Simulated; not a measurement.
# Run report: LuSi$_{2}$, field-gradient calculation

System: LuSi$_{2}$ (P-1, 3 atoms in the cell).
Method: DFT, PBEsol, PAW with the program's default frozen-core files, scalar-relativistic, no spin polarisation.

The structure derives from an entry of the Crystallography Open Database. It belongs to a series of runs on one base structure; here: equal xy, yz and zx shear strains of -2 %, PAW files. Figures and captions count atoms from 1; the log counts them from 0 in places.

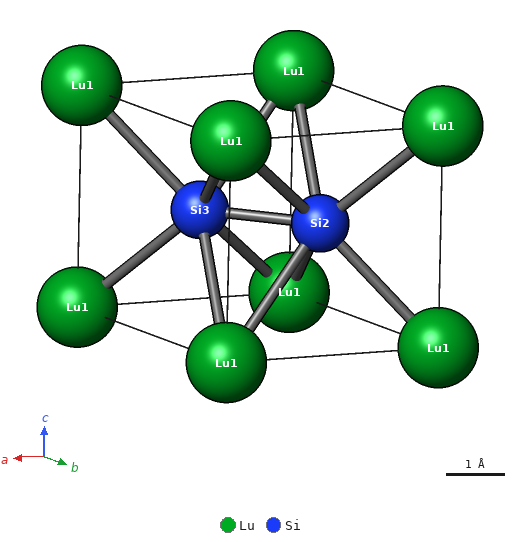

Fig. 1: The structure (ball-and-stick view of the cell of the calculation, seen at an oblique angle; atoms are numbered from 1 in the order of the input). An atom can appear more than once, as a periodic image.

**Results in brief**

| quantity | value |
| --- | --- |
| outcome | converged |
| space group (tolerance 0.01 Å) | P-1 (2) |
| electrons treated | 33 |
| free energy | −15855.4312 eV |
| Fermi energy | 14.834 eV |
| pressure | 13.42 GPa |
| field gradient V_zz (10²¹ V/m²) | Lu −3.87, Si −0.64, Si −0.64 |
| largest force (length of the vector) | 0.429 eV/Å |
| hardware | 1 thread of Intel Xeon (Granite Rapids), 64 GiB of memory available, shared host |
| wall time | 29 s |
| peak memory | 0.94 GiB |

**Notes**

The program warns: the field gradients leave out spin–orbit coupling.

**Input**
```yaml
crystal:
  lattice:
    - [3.7500020507, -0.0375000205, -0.0375000205]
    - [-1.9074769957, 3.2663470504, -0.0137259602]
    - [-0.0405, -0.0405, 4.05]
  atoms:
    - { symbol: Lu, position: [0.0, 0.0, 0.0] }
    - { symbol: Si, position: [0.3333333333, 0.6666666667, 0.5] }
    - { symbol: Si, position: [0.6666666667, 0.3333333333, 0.5] }
kpoints:
  mp_grid: { grid: [13, 13, 10] }
scf:
  occupations: { method: fermi_dirac, width: 0.05 }
hamiltonian:
  xc: pbesol
  pseudopotentials: { kind: paw }
output:
  forces: true
  stress: true
  eigenvalues: true
  efg: { contact_densities: true }
```

Launch command:
```bash
dft run input.yaml --threads 1 --pin off --max-ram 4096MiB --backend cpu --events-out ev --progress --plain --runs-dir out
```

**The program's output**
```
Lu: output.efg is read without spin–orbit coupling, which moves field gradients at and beside such atoms by some per cent and up to a factor of two; PAW files take it under magnetization.noncollinear and magnetization.spin_orbit
Engine: dft, x86_64-unknown-linux-gnu
Pseudopotentials: kind: paw
Pseudopotential: Lu, paw, valence charge 25, recommended cutoff 420 eV (normal), Lu.paw
Pseudopotential: Si, paw, valence charge 4, recommended cutoff 420 eV (normal), Si.paw
Functional definition: PBEsol
  exchange = pbesol_x
  correlation = pbesol_c
Crystal: 3 atoms, lattice volume = 49.308 Å³
Basis set: ecut = 420 eV, 963 PW (Γ), exchange–correlation on 54×54×60 points (8 copies of the dense FFT grid, shifted against one another)
Bands: 21, of which v1, the nominal top of the filled ones, is band 17 counted from 1 (16 counted from 0)
Symmetry: 2 space group operations
Space group: P-1 (ITA 2), of the structure as read, at distance tolerance 3.7e-5 Å
k-points: 846 of 1690
Non-local potential: Lu, projectors of the file, l = 0: 3, l = 1: 2, l = 2: 2, l = 3: 3
Non-local potential: Si, projectors of the file, l = 0: 2, l = 1: 2, l = 2: 2
PAW form: soft (Blöchl's): semilocal exchange-correlation on the pseudo side does not see the compensation charge
PAW frozen core: Lu, regenerated for the run's functional, and the local potential with it (the file was generated under x = pbe(κ = 0.804, μ = 0.2195149727645171), c = pbe(β = 0.06672455060314922))
PAW frozen core: Si, regenerated for the run's functional, and the local potential with it (the file was generated under x = pbe(κ = 0.804, μ = 0.2195149727645171), c = pbe(β = 0.06672455060314922))
PAW one-centre angular grid: Lu, 590 points (default); XC on 64 Gauss nodes
PAW one-centre angular grid: Si, 110 points (default); XC on 64 Gauss nodes
Initial density: superposition of atomic densities (neutral atoms: chi_scale 0, normalization atom), corrected by the library's trained network
Initial wavefunctions: pseudopotential atomic-orbital guess
Functional: x = pbesol(κ = 0.804, μ = 0.12345679012345678), c = pbesol(β = 0.046)
SCF iter   1: F=—  HF=-15855.433743 eV  |F-HF|=—  |Δ(HF+E_count)|=         —  Δρ=2.86e-3  dr2=8.26e-3  ethr=1.77e-3  ⟨swp⟩=7.2  Hψ=110837  notcnv=0
preconditioner: auto → Kerker (q_TF=auto, 2.552 Å⁻¹)  [metal: Δε(μ)=0.001 eV  Ē_g=12.141 eV  σ=0.050 eV  W_gap=0.01  n_scr=20 (ndim 8)  ℏωp=29.4 eV  f_vac=0.000  D(μ)=1.70/eV (n_scr^D=16)]
SCF iter   2: F=—  HF=-15855.431956 eV  |F-HF|=—  |Δ(HF+E_count)|=   1.79e-3  Δρ=1.73e-3  dr2=3.01e-3  ethr=2.50e-5  ⟨swp⟩=2.3  Hψ=39143  notcnv=0
SCF iter   3: F=—  HF=-15855.431434 eV  |F-HF|=—  |Δ(HF+E_count)|=   5.22e-4  Δρ=6.67e-4  dr2=1.47e-4  ethr=9.14e-6  ⟨swp⟩=2.0  Hψ=28505  notcnv=0
SCF iter   4: F=—  HF=-15855.431185 eV  |F-HF|=—  |Δ(HF+E_count)|=   2.49e-4  Δρ=2.02e-4  dr2=1.97e-5  ethr=4.46e-7  ⟨swp⟩=3.1  Hψ=36724  notcnv=0
SCF iter   5: F=—  HF=-15855.431189 eV  |F-HF|=—  |Δ(HF+E_count)|=   4.39e-6  Δρ=7.45e-5  dr2=2.62e-6  ethr=5.97e-8  ⟨swp⟩=2.1  Hψ=31849  notcnv=0
SCF iter   6: F=—  HF=-15855.431189 eV  |F-HF|=—  |Δ(HF+E_count)|=   3.20e-7  Δρ=2.81e-5  dr2=3.70e-7  ethr=7.95e-9  ⟨swp⟩=2.5  Hψ=32063  notcnv=0
SCF iter   7: F=-15855.431188 eV  HF=-15855.431188 eV  |F-HF|=5.00e-8  |Δ(HF+E_count)|=   2.05e-7  Δρ=6.84e-6  dr2=2.84e-8  ethr=3.03e-10  ⟨swp⟩=8.3  Hψ=113892  notcnv=0
SCF 1 converged in 7 iterations: F = -15855.431188 eV  dr2 = 2.84e-8
  greatest PAW one-centre occupation: 0.998 electrons in one spin orbital (limit 2), on the Lu atom at site 0 (counted from 0), in its partial waves of l = 0
SCF converged after 7 iterations
Free energy (F): -15855.431188 eV
Harris-Foulkes:  -15855.431188 eV  (|F-HF|=5.00e-8)
Internal energy: -15855.417469 eV  (E = F + TS)
E sigma→0 (E₀):  -15855.424329 eV
Entropy (-TS):   -0.013719 eV (-4.573 meV/atom)
Fermi energy:    14.834039 eV
--- Per-component energies (eV) ---
  E_band       = 81.333024
  E_kinetic    = 513.723235
  E_local      = -7256.883966  (includes V_loc(G=0)·N_el)
  E_nonlocal   = 633.748870
  E_hartree    = 3102.821695
  E_xc         = -332.536398
  E_vxc        = -359.881113  (∫ρ·V_xc dr)
  E_paw        = -8253.078275  (= ΣΔE_a)
  E_vpaw       = 344.974274  (= ΣTr[D̂ρ^β])
  E_aug_tail   = 0.000050  (compensation charges beyond the density's cutoff)
  E_ewald      = -4264.467969
  E_core_change = 1.255289  (= ΣΔE_core)
  E_smearing   = -0.013719  (= −TS)
  E_closure    = 0.000000  (closes the sum)
  Σ components = -15855.431188   (vs F -15855.431188, Δ=0.00e0)
--- Forces (eV/Å), atoms counted from 1 ---
  atom   1  Lu     0.00000000     0.00000000     0.00000000
  atom   2  Si     0.42882258     0.01086711    -0.01076716
  atom   3  Si    -0.42882258    -0.01086711     0.01076716
  max |Σ_I F_I| component: 0.00e0 eV/Å
--- Stress (GPa, compression-positive) ---
       22.479205       1.378025       1.223522
        1.378025      22.260094       1.231379
        1.223522       1.231379      -4.489721
  P = ⅓ Tr σ = 13.4165 GPa (134.165 kbar)
--- PAW observables at the nuclei: V_zz in 10²¹ V/m², potentials from the cell's mean, atoms counted from 1 ---
  atom   1  Lu V_zz =    -3.865118   η = 0.0339   by run symmetry: allowed
            electrostatic potential = -13870.599449 V   contact ρ = 6955984.456100 e/Å³
  atom   2  Si V_zz =    -0.643594   η = 0.2595   by run symmetry: allowed
            electrostatic potential = -1367.342405 V   contact ρ = 12760.110485 e/Å³
  atom   3  Si V_zz =    -0.643594   η = 0.2595   by run symmetry: allowed
            electrostatic potential = -1367.342405 V   contact ρ = 12760.110485 e/Å³
--- Band table (eV; the first three rows and the last of 846) ---
  k-point 0: bands = ["-41.4490", "-12.2223", "-12.1077", "-12.0874", "1.2147", "9.6059", "9.6464", "9.6725", "9.6763", "9.6802", "9.6819", "9.7446", "11.2704", "11.3967", "11.4517", "12.3502", "15.4133", "15.9025", "16.1716", "17.6040", "17.6500"]
  k-point 1: bands = ["-41.4488", "-12.2318", "-12.1070", "-12.0867", "1.2980", "9.5739", "9.6478", "9.6706", "9.6735", "9.6761", "9.6800", "9.7446", "10.5950", "11.3405", "11.4635", "13.2324", "15.3384", "15.5370", "15.7317", "18.0308", "18.1380"]
  k-point 2: bands = ["-41.4485", "-12.2567", "-12.1052", "-12.0850", "1.5301", "9.1991", "9.6488", "9.6511", "9.6540", "9.6852", "9.6889", "9.7446", "9.8101", "11.5368", "11.6507", "14.4028", "14.7277", "14.9375", "15.7466", "17.1976", "17.3416"]
  k-point 845: bands = ["-41.4421", "-12.2843", "-12.1960", "-12.1602", "3.7593", "5.9086", "9.3734", "9.6463", "9.6907", "9.6925", "9.7040", "9.7162", "9.7315", "10.1041", "11.3354", "12.5268", "14.4053", "16.2436", "16.9627", "17.9979", "19.1204"]
```

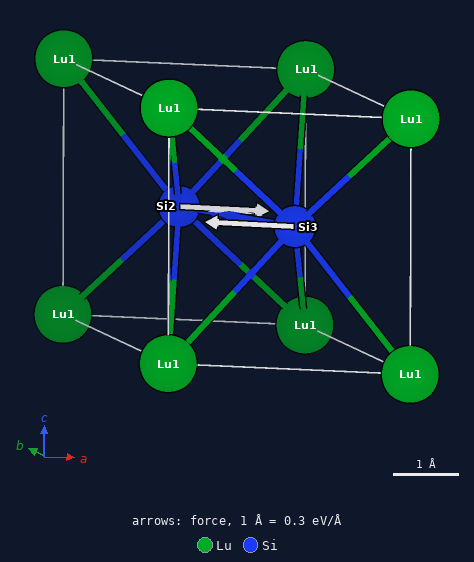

Fig. 2: Forces on the atoms as white arrows (ball-and-stick view of the cell of the calculation, seen slightly off an axis; atoms are numbered from 1 in the order of the input). The largest act on Si2, Si3 (0.43 eV/Å). The geometry is not a stationary point of this energy.
